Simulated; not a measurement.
# Ru_Al in Al2O3 (R-3c), charge 0, part 2 of 2

Wanted: the geometry of Ru_Al at charge 0 in Al2O3 (R-3c), and the states that it brings. We take a cell of 80 host atoms with 1 Al taken out and 1 Ru put in.

Plane-wave PAW DFT, PBEsol; relaxation and single points of a defect supercell.

So far: Starting point; Relaxing the atoms, PBEsol.

**2. Relaxing the atoms, PBEsol (continued)**

Level of this step: plane-wave PAW DFT, PBEsol; relaxation of all atoms of a defect supercell; PAW set soft_1.

The steps of the relaxation:

```tsv
step	energy less that of the first step (eV)	largest force component (eV/Å)
1	0.0000	3.5659
2	-2.1127	1.2256
3	-3.0000	0.3421
4	-3.0079	0.0537
5	-3.0081	0.0059
```

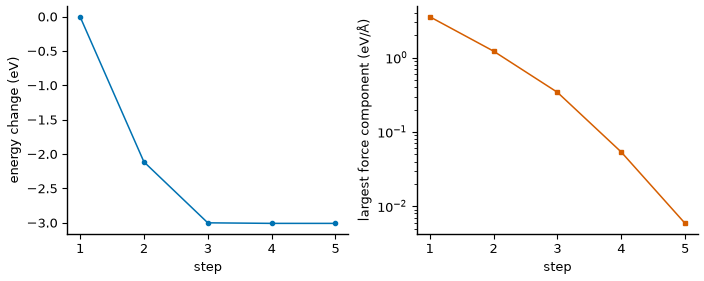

Energy and largest force along the relaxation.

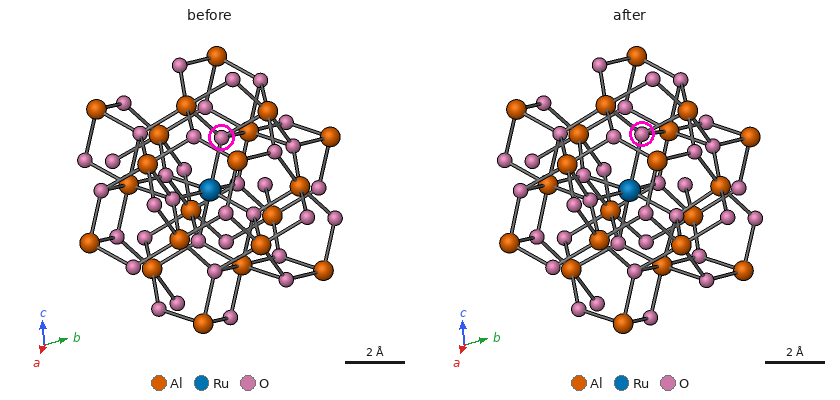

Before and after: the atoms that start within 5 Å of the centre. O20, which moves most, is ringed if it is among them.

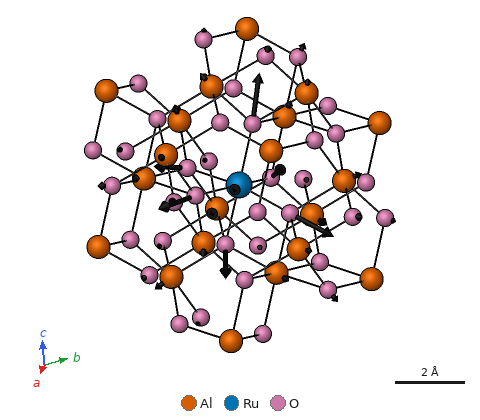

Displacements in the relaxation from the typed sites near the centre, exaggerated, the mean shift taken out; the longest in the cell stands for 0.12 Å.

The atoms that moved most (Å, from the sites as typed, ahead of the random displacement, the mean shift of all atoms taken out):

```tsv
atom	dx	dy	dz	length
O20	-0.057	-0.099	0.042	0.122
O49	0.114	0.000	0.042	0.121
O26	-0.057	0.099	0.042	0.121
O25	-0.062	-0.020	-0.064	0.091
O47	0.014	0.063	-0.064	0.091
O18	0.048	-0.043	-0.064	0.091
Al1	0.000	0.000	-0.054	0.054
Ru2	0.000	0.000	-0.047	0.047
```

The largest force component ends at 0.0059 eV/Å, within the tolerance of 0.02 eV/Å. The energy fell by 3.01 eV, counted from the randomly displaced start.

Neighbours of Ru2 at the end:

```tsv
atom	distance (Å)
O26	2.003
O20	2.003
O49	2.003
O18	2.031
O25	2.031
O47	2.031
Al1	2.664
Al33	2.806
Al53	2.807
Al63	2.807
```

**3. Single point**

The relaxed structure is kept and the sampling changed to a 2×2×2 shifted mesh. This run also reports how far each state near the gap is spread, and the spin density at the nuclei.

The sampling is now a 2×2×2 shifted mesh.

The input, q0_M1.point/input.yaml:

```yaml
crystal:
  checkpoint: "../q0_M1.relax.run"
  host: checkpoint
basis:
  ecutwfc: 420
  xc_grid: 2
hamiltonian:
  xc: pbesol
  pseudopotentials: { kind: paw, paw: { folder: soft_1 }, xc_functional: pbe }
kpoints:
  mp_grid: { grid: [2, 2, 2], shift: [0.5, 0.5, 0.5] }
magnetization:
  spin_polarized: true
  initial_magnetization: 1
  spin_locking: { lock_magnetization: hard }
scf:
  occupations: { method: fermi_dirac, width: 0.01 }
  max_iter: 60
output:
  forces: true
  eigenvalues: true
  charged_corrections:
    epsilon: [3.29, 3.29, 3.26]
    static_epsilon: [9.66, 9.66, 11.75]
    defect_position: [0.426023, 0.426023, 0.426023]
  eigenstates: { localisation: true }
  populations: true
  efg: {}
checkpoint:
  read: "../q0_M1.relax.run"
  write: "../q0_M1.point.run"
  compress: false
  write_wavefunctions: false
  write_every: 100000
```

The run is started by

```
> dft run input.yaml --threads 4 --pin off --max-ram 15073MiB --backend cpu --events-out ev --progress --plain --runs-dir out
```

Numbers of over 12 decimals in the logs are rounded to 6 here.

Log:

```text
[...]
crystal.checkpoint: the structure is that of <dir>, a `relax` run, at its step 5: its result, under pbesol at a charge of 0 e; 80 atoms read, 1 with a starting moment; crystal.structure_sha256 for this input is
Ru: output.efg is read without spin–orbit coupling, which moves field gradients at and beside such atoms by some per cent and up to a factor of two; PAW files take it under magnetization.noncollinear and magnetization.spin_orbit
[...]
Crystal: 80 atoms, lattice volume = 684.717 Å³
Basis set: ecut = 420 eV, 13355 PW (Γ), exchange–correlation on 144×144×144 points (8 copies of the dense FFT grid, shifted against one another)
Bands: 279, of which v1, the nominal top of the filled ones, is band 199 counted from 1 (198 counted from 0)
Symmetry: 1 space group operations
[...]
k-points: 4 of 8 (time reversal used)
[...]
Stability of the state it starts from, as read at its close in the collinear treatment: not read negative (Ritz values of 1 − χ₀K, real part plus size of imaginary part, from 0.70 to 1.4, by its mixing steps under no symmetry); [...]
Starting moments: Σ|m| = 1 μB on 1 of 80 sites; this step starts from the density that it was given
[...]
iter 1 solved again at ethr=1.84e-7 eV; its pass at ethr=3.10e-3 eV (dr2=7.32e-4 eV) is discarded
[...]
SCF iter   6: F=-49116.047420 eV  HF=-49116.047420 eV  |F-HF|=2.76e-8  |Δ(HF+E_count)|=   1.32e-7  Δρ=1.97e-6 (↑1.97e-6 ↓1.83e-6)  dr2=7.23e-8  dr2_m=2.45e-10  M=1.000 μB ∫|m|=1.065 μB  ethr=2.52e-11  ⟨swp⟩=10.5  Hψ=9158  notcnv=0
SCF 1 converged in 6 iterations: F = -49116.047420 eV  dr2 = 7.23e-8
[...]
SCF converged after 6 iterations
[...]
Magnetization: 1.0000 μB (199.0000 up, 198.0000 down)
Absolute magnetization: 1.0692 μB (∫|ρ↑−ρ↓|, with the PAW one-centre terms)
[...]
Per-site moments (μB) at R_I (Å): [(0.000318456, 0.760812), (0.580169, 0.826188), (2.9912331743067564e-5, 0.767312), [... 77 left out ...]
Free energy (F): -49116.047420 eV
[...]
Internal energy: -49116.047416 eV  (E = F + TS)
E sigma→0 (E₀):  -49116.047418 eV
Entropy (-TS):   -0.000004 eV (-0.000 meV/atom)
Fermi energy:    10.460351 (↑ 11.583707, ↓ 10.460351) eV
[...]
--- Forces (eV/Å), atoms counted from 1 ---
  atom   1  Al    -0.00098530    -0.00055261     0.00759621
  atom   2  Ru     0.00306121    -0.00028687    -0.03178161
  [... 15 atoms left out ...]
  atom  18  O      0.00298061     0.00248661    -0.00242631
  [... 1 atom left out ...]
  atom  20  O     -0.01310881     0.01097366     0.01889663
  [... 4 atoms left out ...]
  atom  25  O      0.00161779    -0.00429293    -0.00212635
  atom  26  O      0.01194104     0.00644962     0.01993709
  [... 6 atoms left out ...]
  atom  33  Al     0.00391416     0.00285344     0.00246825
  [... 13 atoms left out ...]
  atom  47  O     -0.00697415     0.00136111    -0.00103690
  [... 1 atom left out ...]
  atom  49  O     -0.00152077    -0.01372851     0.01840137
  [... 13 atoms left out ...]
  atom  63  Al     0.00029445    -0.00700569     0.00405045
  [... 17 atoms left out ...]
  max |Σ_I F_I| component: 4.34e-5 eV/Å
--- PAW observables at the nuclei: V_zz in 10²¹ V/m², potentials from the cell's mean, atoms counted from 1 ---
  atom   1  Al V_zz =    +1.248727   η = 0.0004   by run symmetry: allowed
            electrostatic potential = -1231.556301 V   contact ρ = 10081.835024 e/Å³   contact ρ_s (e/Å³): all electrons +0.029209, valence +0.029085
  atom   2  Ru V_zz =   +21.557732   η = 0.0056   by run symmetry: allowed
[...]
atom  18  O  V_zz =    -4.736444   η = 0.6534   by run symmetry: allowed
[...]
atom  20  O  V_zz =    +4.840140   η = 0.8012   by run symmetry: allowed
[...]
atom  25  O  V_zz =    -4.735837   η = 0.6549   by run symmetry: allowed
[...]
atom  26  O  V_zz =    +4.839226   η = 0.8024   by run symmetry: allowed
[...]
atom  33  Al V_zz =    -0.426070   η = 0.3028   by run symmetry: allowed
[...]
atom  47  O  V_zz =    -4.739670   η = 0.6533   by run symmetry: allowed
[...]
atom  49  O  V_zz =    +4.839432   η = 0.8042   by run symmetry: allowed
[...]
atom  63  Al V_zz =    -0.426772   η = 0.3053   by run symmetry: allowed
[...]
--- Band table (eV; the first three rows and the last of 8) ---
[...]
[... further k-points left out ...]
--- Löwdin populations: 80 sites ---
  site symbol       q [e]    m [muB]
     0     Al      1.7677     0.0037
     1     Ru     14.9172     0.8225
  [... 15 atoms left out ...]
    17      O      6.7146     0.0201
  [... 1 atom left out ...]
    19      O      6.7198     0.0278
  [... 4 atoms left out ...]
    24      O      6.7146     0.0200
    25      O      6.7197     0.0280
  [... 6 atoms left out ...]
    32     Al      1.7614     0.0007
  [... 13 atoms left out ...]
    46      O      6.7147     0.0199
  [... 1 atom left out ...]
    48      O      6.7198     0.0277
  [... 13 atoms left out ...]
    62     Al      1.7614     0.0008
  [... 17 atoms left out ...]
  spilling = 0.007686 (of n_electrons = 397.000000)
```

The job ended after 1.9 min (4 threads of Arm Neoverse V2, shared host; peak memory 4.1 GiB; 7.4 min of CPU time).

Under PBEsol at a 2×2×2 shifted mesh the largest force component on this structure is 0.03 eV/Å.

States next to the filling edge at the first k-point, on the run's own zero (eigenstates.tsv). The participation number counts the atoms that a state is spread over, of 80; bands count from 0.

```tsv
spin	band	energy (eV)	occupation	participation	largest share on	share
down	192	7.532	1.00	45.8	O78	0.04
down	193	7.558	1.00	46.6	O65	0.03
down	194	7.724	1.00	47.1	O80	0.04
down	195	7.727	1.00	49.9	O37	0.03
down	196	10.335	1.00	2.0	Ru2	0.70
down	197	10.347	1.00	2.0	Ru2	0.70
down	198	10.565	0.00	2.0	Ru2	0.69
down	199	13.403	0.00	2.6	Ru2	0.60
down	200	13.412	0.00	2.6	Ru2	0.60
down	201	14.175	0.00	79.2	Al1	0.01
down	202	15.647	0.00	78.2	Al1	0.02
up	193	7.553	1.00	47.7	O65	0.03
up	194	7.718	1.00	47.8	O80	0.04
up	195	7.723	1.00	49.9	O37	0.03
up	196	9.437	1.00	2.4	Ru2	0.64
up	197	10.044	1.00	2.1	Ru2	0.69
up	198	10.058	1.00	2.1	Ru2	0.69
up	199	13.124	0.00	2.7	Ru2	0.59
up	200	13.133	0.00	2.7	Ru2	0.59
up	201	14.168	0.00	79.2	Al1	0.01
up	202	15.639	0.00	78.2	Al1	0.02
up	203	16.675	0.00	67.1	Al1	0.02
```

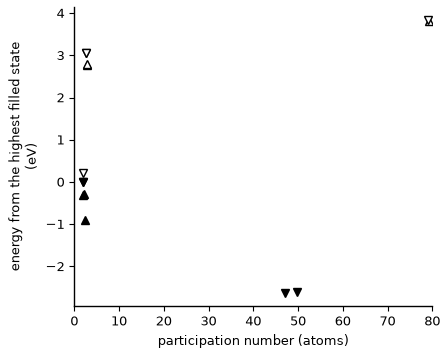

States next to the filling edge at the first k-point: energy against spread. Filled marks are occupied, open marks empty; triangles up and down are the spins.

Under PBEsol at the first k-point of a 2×2×2 shifted mesh, the highest filled state is spin down, spread over 2 of 80 atoms, and the lowest empty one, 0.22 eV above it, is spin down, spread over 2 of 80 atoms.

Löwdin populations of the atoms near the centre, and their excess over far atoms of the same element, which can also hold differences between inequivalent host sites (the log counts sites from 0):

```tsv
atom	distance from the centre (Å)	electrons	excess
Ru2	0.05	14.917	-
O26	1.98	6.720	-0.054
O20	1.98	6.720	-0.054
O49	1.99	6.720	-0.054
O25	2.06	6.715	-0.059
O47	2.06	6.715	-0.059
O18	2.07	6.715	-0.059
Al1	2.71	1.768	0.023
```

The largest moments in the atoms' spheres: Ru2 0.58, O26 0.02, O20 0.02, O49 0.02, O18 0.02, O25 0.02 μB.

Contact couplings A = (2/3) μ0 ge μB gN μN ρs / (2S h), for each element's most abundant magnetic isotope:

```tsv
atom	isotope	distance from the centre (Å)	contact spin density (e/Å³)	A (MHz)
Ru2	101Ru	0.05	-1.47	50.2
Al63	27Al	2.81	0.0426	7.4
Al53	27Al	2.82	0.0425	7.3
Al33	27Al	2.81	0.0422	7.3
Al1	27Al	2.71	0.0292	5.0
Al34	27Al	3.52	0.0212	3.7
Al64	27Al	3.52	0.0211	3.7
Al54	27Al	3.53	0.0209	3.6
O26	17O	1.98	0.0237	-2.1
O20	17O	1.98	0.0235	-2.1
```

**4. What came out**

| Quantity | Value |
| --- | --- |
| charge | 0 |
| total moment | 1.00 μB, locked in the input |
| energy gained in the first finished relaxation of this state as set up | 3.01 eV, from the randomly displaced start |
| largest displacement from the ideal sites | 0.12 Å |
| neighbours of Ru2 | O 2.00, O 2.00, O 2.00, O 2.03, O 2.03, O 2.03 Å |
| move of Ru2 off its site | 0.05 Å |
| highest filled state at the first k-point | spin down, spread over 2 of 80 atoms |
| lowest empty state at the first k-point | 0.22 eV above it, spin down, spread over 2 of 80 atoms |
| largest moment in an atom's sphere | 0.58 μB on Ru2 |
| largest contact hyperfine coupling | 50 MHz (101Ru, Ru2) |

At charge 0 the cell relaxes by 3.01 eV from its start (a figure that depends in part on that start) in its first finished relaxation; after the last one (PBEsol) atoms stand up to 0.12 Å from the ideal sites; at the first k-point the highest filled state is spread over 2 of 80 atoms and the lowest empty one lies 0.22 eV above it. place-levels (PBEsol) holds charge 0 at 1 μB (lowest), 3 μB (1.96 eV over the lowest) and 5 μB (3.09 eV over the lowest), and puts (+1/0) at 1.93 eV and (0/−1) at 3.36 eV above the valence top, with a gap of 6.04 eV. The energy fell by 3.008 eV from the randomly displaced start; against the sites as typed, O20 ends farthest off, by 0.12 Å, once the mean shift is taken out. Keep in mind: PBEsol makes the gap too small and tends to spread out bound carriers; spin–orbit coupling, which can matter with heavy atoms, is left out.

[Logs are printed without paths, hosts, clocks, repeated set-up lines and the standing remarks that a program may print on its own settings, such as how far it seeks lower states.]

[Hosts, paths, dates, database ids (printed as entryN), source tags and the programs' standing remarks are cut or masked in the printed files.]

[A defect's name tells the site on which it was built; relaxed atoms can leave that site.]

[For some hosts the program warned that the k-mesh of the response run may be too coarse for force constants and the static dielectric constant; such warnings are not shown here.]
